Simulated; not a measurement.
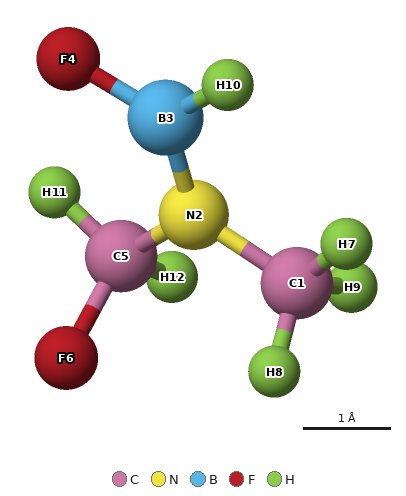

The structure as given in the input (ball-and-stick view, seen at a tilt; atoms are numbered from 1 in the order of the input).

# Run report: C₂H₆BF₂N, single-point calculation

C₂H₆BF₂N, computed with RKS LC-wPBE/def2-TZVPP.

The geometry comes from this level: PBE0-D4/def2-TZVP.

**Input**
```yaml
crystal:
  periodic: [false, false, false]
  atoms:
    - {symbol: C, position_ang: [-0.242959, -0.822098, 1.074823]}
    - {symbol: N, position_ang: [0.174040, 0.030742, -0.020360]}
    - {symbol: B, position_ang: [1.429335, 0.651259, -0.044903]}
    - {symbol: F, position_ang: [1.756286, 1.448931, -1.064722]}
    - {symbol: C, position_ang: [-0.795451, 0.239110, -1.033410]}
    - {symbol: F, position_ang: [-1.833850, 1.032937, -0.566916]}
    - {symbol: H, position_ang: [0.572891, -0.920728, 1.789463]}
    - {symbol: H, position_ang: [-1.109375, -0.401256, 1.590283]}
    - {symbol: H, position_ang: [-0.508550, -1.819254, 0.708869]}
    - {symbol: H, position_ang: [2.227285, 0.467465, 0.825918]}
    - {symbol: H, position_ang: [-0.343847, 0.747128, -1.884853]}
    - {symbol: H, position_ang: [-1.248704, -0.709435, -1.340092]}
basis:
  gaussian: {orbitals: def2-TZVPP, nuclear_model: gaussian}
hamiltonian: {xc: {name: LC-wPBE}}
accuracy: high
```

Launched with:
```bash
dft run in.yaml --threads 4 --pin off --events-out ev --progress --plain --max-ram 10444MiB
```

**Output**
```
Functional definition: LC-wPBE
  name "LC-wPBE"
  cite "Vydrov & Scuseria, J. Chem. Phys. 125, 234109 (2006) doi:10.1063/1.2409292"
  cite "Heyd & Scuseria, J. Chem. Phys. 120, 7274 (2004) doi:10.1063/1.1668634"
  cite "Ernzerhof & Perdew, J. Chem. Phys. 109, 3313 (1998) doi:10.1063/1.476928"
  cite "Perdew, Burke & Ernzerhof, Phys. Rev. Lett. 77, 3865 (1996) doi:10.1103/PhysRevLett.77.3865"
  parent pbe
  parameter omega = 0.4/bohr
  exchange = pbe_x_sr(omega) + exact_x_lr(omega)
  correlation = pbe_c
4855 factors; integrals over basis functions are off by at most 3.8e-8 eV
770 factors; integrals over basis functions are off by at most 2.8e-9 eV
mean field evaluation 1: about -9768.4183 eV, gradient 5.0e1 eV
mean field evaluation 2: about -9769.7187 eV, gradient 4.6e1 eV
mean field evaluation 4: about -9772.7440 eV, gradient 1.7e0 eV
mean field evaluation 8: about -9772.7460 eV, gradient 1.6e-1 eV
mean field evaluation 16: about -9772.7461 eV, gradient 1.2e-4 eV
mean field -9772.74606394 eV, -359.1417936448 hartree, gradient 3.9e-8 eV, S^2 0.000000; 0 other end points of the search recorded, 0 dependent functions left out
reference -9772.74606394 eV, -359.1417936448 hartree; 24, 24 occupied and 246, 246 virtual orbitals, 4855 factors
Total energy: -9772.74606394 eV, -359.1417936448 hartree
```

**Key numbers**

```tsv
quantity	value
outcome	converged
total energy	−9772.7461 eV
SCF solution under orbital rotations	stable
hardware	4 threads of Intel Xeon @ 2.90GHz, 15 GiB of memory available, shared host
wall time	16 s (CPU time 55 s)
peak memory	2.4 GiB
```
